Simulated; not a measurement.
# CH5ClOSn: reading failed and doubtful runs

Aim: try 3 inputs for CH5ClOSn as typed, read how each ends, and find what has to change.

The runs use an electronic-structure code, Gaussian basis; the settings change from run to run.

## 1. The relaxed structure

The structure was relaxed beforehand with PBE0-D4 in a triple-zeta def2 set. Sn takes a core potential in def2 sets; no spin-orbit term is included.

SMILES `[CH3][SnH]([OH])[Cl]`, 9 atoms, charge 0, spin multiplicity 1.

Atoms are counted from 1 here; the program's logs count them from 0.

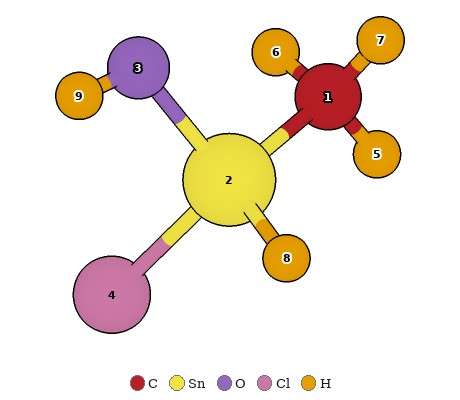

The structure; carbon red, tin yellow, oxygen purple, chlorine pink, hydrogen amber; atoms are numbered from 1 in the order of the file.

## 2. Try 1

Contents of in.yaml:

```yaml
crystal:
  periodic: [false, false, false]
  atoms:
    - {symbol: C, position_ang: [0.238711, 1.231585, -0.775247]}
    - {symbol: Sn, position_ang: [-0.039557, -0.718955, -0.010965]}
    - {symbol: O, position_ang: [0.421637, -0.593697, 1.886896]}
    - {symbol: Cl, position_ang: [-2.314799, -1.256156, -0.098113]}
    - {symbol: H, position_ang: [-0.076960, 1.271920, -1.816894]}
    - {symbol: H, position_ang: [-0.364123, 1.917869, -0.181976]}
    - {symbol: H, position_ang: [1.290150, 1.507637, -0.697398]}
    - {symbol: H, position_ang: [0.766037, -2.042784, -0.724217]}
    - {symbol: H, position_ang: [0.167203, -1.363519, 2.400913]}
basis:
  gaussian: {orbitals: def2-TZVPP}
magnetization: {spin_polarized: true, initial_magnetization: 4}
hamiltonian: {xc: {name: r2SCAN}, dispersion: d3bj}
output: {forces: true}
```

The run is started by

```bash
> dft run in.yaml --threads 4 --pin off --events-out ev --progress --plain --max-ram 10444MiB
```

Output (excerpt; [...] marks lines left out):

```text
Warning: the engine holds no damping parameters fitted to this dispersion correction and functional, so the run takes those fitted to r2scan beside the three-body term, which d3bj leaves out (hamiltonian.dispersion, under Limitations)
Functional definition: r2SCAN
  name "r2SCAN"
  cite "Furness, Kaplan, Ning, Perdew & Sun, J. Phys. Chem. Lett. 11, 8208 (2020) doi:10.1021/acs.jpclett.0c02405"
  cite "Furness, Kaplan, Ning, Perdew & Sun, J. Phys. Chem. Lett. 11, 9248 (2020) doi:10.1021/acs.jpclett.0c03077"
  parent r2scan
[...]
1308 factors; their error is unknown
[...]
mean field -21511.13715668 eV, -790.5197097355 hartree, gradient 7.7e-6 eV, S^2 6.018445; 10 other end points of the search recorded, 0 dependent functions left out
[...]
reference -21511.13717942 eV, -790.5197105712 hartree; 31, 27 occupied and 193, 197 virtual orbitals, 1308 factors
Total energy: -21511.19060442 eV, -790.5216739038 hartree
Atom 0 at     0.238711     1.231585    -0.775247 Å, force     1.330706     3.664727    -1.646236 eV/Å
Atom 1 at    -0.039557    -0.718955    -0.010965 Å, force    -0.280499    -0.996626    -2.655232 eV/Å
Atom 2 at     0.421637    -0.593697     1.886896 Å, force     1.730184     2.640836     3.219819 eV/Å
Atom 3 at    -2.314799    -1.256156    -0.098113 Å, force    -3.902073    -0.896350     0.191388 eV/Å
Atom 4 at    -0.076960     1.271920    -1.816894 Å, force    -0.080570    -0.332957     0.110264 eV/Å
Atom 5 at    -0.364123     1.917869    -0.181976 Å, force    -0.200510    -0.369098     0.348947 eV/Å
Atom 6 at     1.290150     1.507637    -0.697398 Å, force     0.186592    -0.094885     0.097773 eV/Å
Atom 7 at     0.766037    -2.042784    -0.724217 Å, force     1.794003    -1.508393    -1.148572 eV/Å
Atom 8 at     0.167203    -1.363519     2.400913 Å, force    -0.577833    -2.107253     1.481849 eV/Å
Dipole moment:     0.145471     0.454688    -0.063686 e Å
```

It took 51 s on 4 threads of Arm Neoverse V1, shared host; peak memory 0.82 GiB.

**Diagnosis.** The run converged, but a converged run isn't a right one. The spin is set far too high for this molecule. It asks for 4 unpaired electrons; the ground state has 0. Its energy belongs to an excited spin state, not the ground state. Cure: set initial_magnetization back to that of the ground state.

## 3. Try 2

Contents of in.yaml:

```yaml
crystal:
  periodic: [false, false, false]
  atoms:
    - {symbol: C, position_ang: [0.238711, 1.231585, -0.775247]}
    - {symbol: Sn, position_ang: [-0.039557, -0.718955, -0.010965]}
    - {symbol: O, position_ang: [0.421637, -0.593697, 1.886896]}
    - {symbol: Cl, position_ang: [-2.314799, -1.256156, -0.098113]}
    - {symbol: H, position_ang: [-0.076960, 1.271920, -1.816894]}
    - {symbol: H, position_ang: [-0.364123, 1.917869, -0.181976]}
    - {symbol: H, position_ang: [1.290150, 1.507637, -0.697398]}
    - {symbol: H, position_ang: [0.766037, -2.042784, -0.724217]}
    - {symbol: H, position_ang: [0.167203, -1.363519, 2.400913]}
basis:
  gaussian: {orbitals: def2-SVPD, final_grid: {core_spheres: 8, valence_spheres: 7, degree: 23}}
hamiltonian: {xc: {name: HF}}
correlation: {method: mp2, frozen_orbitals: {C: 0}}
output: {forces: true}
```

Launched as before.

Output:

```text
Functional definition: HF
  name "HF"
  cite "Fock, Z. Phys. 61, 126 (1930) doi:10.1007/BF01340294"
  parent pbe
  exchange = exact_x
  correlation = 0
Error: "frozen_orbitals" has no count for Sn
```

Wall time 0.05 s (4 threads of Arm Neoverse V1, shared host).

Diagnosis: Refused before any calculation. Frozen orbitals are typed for one element alone, and the program wants a count for each. Fix: leave frozen_orbitals out, or give every element a count that its core really has.

## 4. Try 3

Contents of in.yaml:

```yaml
crystal:
  periodic: [false, false, false]
  atoms:
    - {symbol: C, position_ang: [0.238711, 1.231585, -0.775247]}
    - {symbol: Sn, position_ang: [-0.039557, -0.718955, -0.010965]}
    - {symbol: O, position_ang: [0.421637, -0.593697, 1.886896]}
    - {symbol: Cl, position_ang: [-2.314799, -1.256156, -0.098113]}
    - {symbol: H, position_ang: [-0.076960, 1.271920, -1.816894]}
    - {symbol: H, position_ang: [-0.364123, 1.917869, -0.181976]}
    - {symbol: H, position_ang: [1.290150, 1.507637, -0.697398]}
    - {symbol: H, position_ang: [0.766037, -2.042784, -0.724217]}
    - {symbol: H, position_ang: [0.167203, -1.363519, 2.400913]}
basis:
  gaussian: {orbitals: def2-SVP, final_grid: {core_spheres: 20, valence_spheres: 16, degree: 47}, nuclear_model: gaussian}
hamiltonian: {xc: {name: CCSD(T)}, pseudopotentials: {relativity: none}}
scf: {lower_state_search: full}
output: {forces: true}
```

The command is unchanged.

Output:

```text
Error: YAML parse error: error: line 15 column 19: hamiltonian.xc: no functional is named "CCSD(T)"; the names, which are not case-sensitive, are SVWN5, SPW92, PBE, PBE0, PBEsol, revPBE, revPBE0, RPBE, rPW86-PBE, HSE06, wPBEh, LC-wPBE, HISS, HF, BLYP, B3LYP, B3LYP5, BHLYP, CAM-B3LYP, r2SCAN, r2SCANh, r2SCAN0, r2SCAN50, B97, wB97, wB97X, wB97X-V, B97M-V, wB97M-V, B2PLYP, B2GP-PLYP, PBE0-DH, PBE-QIDH
  --> <input>:15:19
   |
13 | basis:
14 |   gaussian: {orbitals: def2-SVP, final_grid: {core_spheres: 20, valence_spheres: 16…
15 | hamiltonian: {xc: {name: CCSD(T)}, pseudopotentials: {relativity: none}}
   |                   ^ hamiltonian.xc: no functional is named "CCSD(T)"; the names, which are not case-sensitive, are SVWN5, SPW92, PBE, PBE0, PBEsol, revPBE, revPBE0, RPBE, rPW86-PBE, HSE06, wPBEh, LC-wPBE, HISS, HF, BLYP, B3LYP, B3LYP5, BHLYP, CAM-B3LYP, r2SCAN, r2SCANh, r2SCAN0, r2SCAN50, B97, wB97, wB97X, wB97X-V, B97M-V, wB97M-V, B2PLYP, B2GP-PLYP, PBE0-DH, PBE-QIDH
16 | scf: {lower_state_search: full}
17 | output: {forces: true}
   |
```

It took 0.05 s on 4 threads of Arm Neoverse V1, shared host.

What is wrong: Refused before any calculation. The method's name isn't one that the program takes here. To mend it, set xc to hf, put the coupled-cluster method under correlation, and drop any dispersion key.

## 5. Summary

| try | level | ended | cause | time |
| --- | --- | --- | --- | --- |
| 1 | r2SCAN/def2-TZVPP | converged | the spin is set far too high for this molecule | 51 s |
| 2 | MP2/def2-SVPD | refused | frozen orbitals are typed for one element alone, and the program wants a count for each | 0.05 s |
| 3 | CCSD(T)/def2-SVP | refused | the method's name isn't one that the program takes here | 0.05 s |

**Reading.** 1 converged, 2 refused. A refusal costs next to no computing time. The dangerous case is the input that converges on a wrong geometry, charge, spin, basis or grid: often only a look at the input shows it.
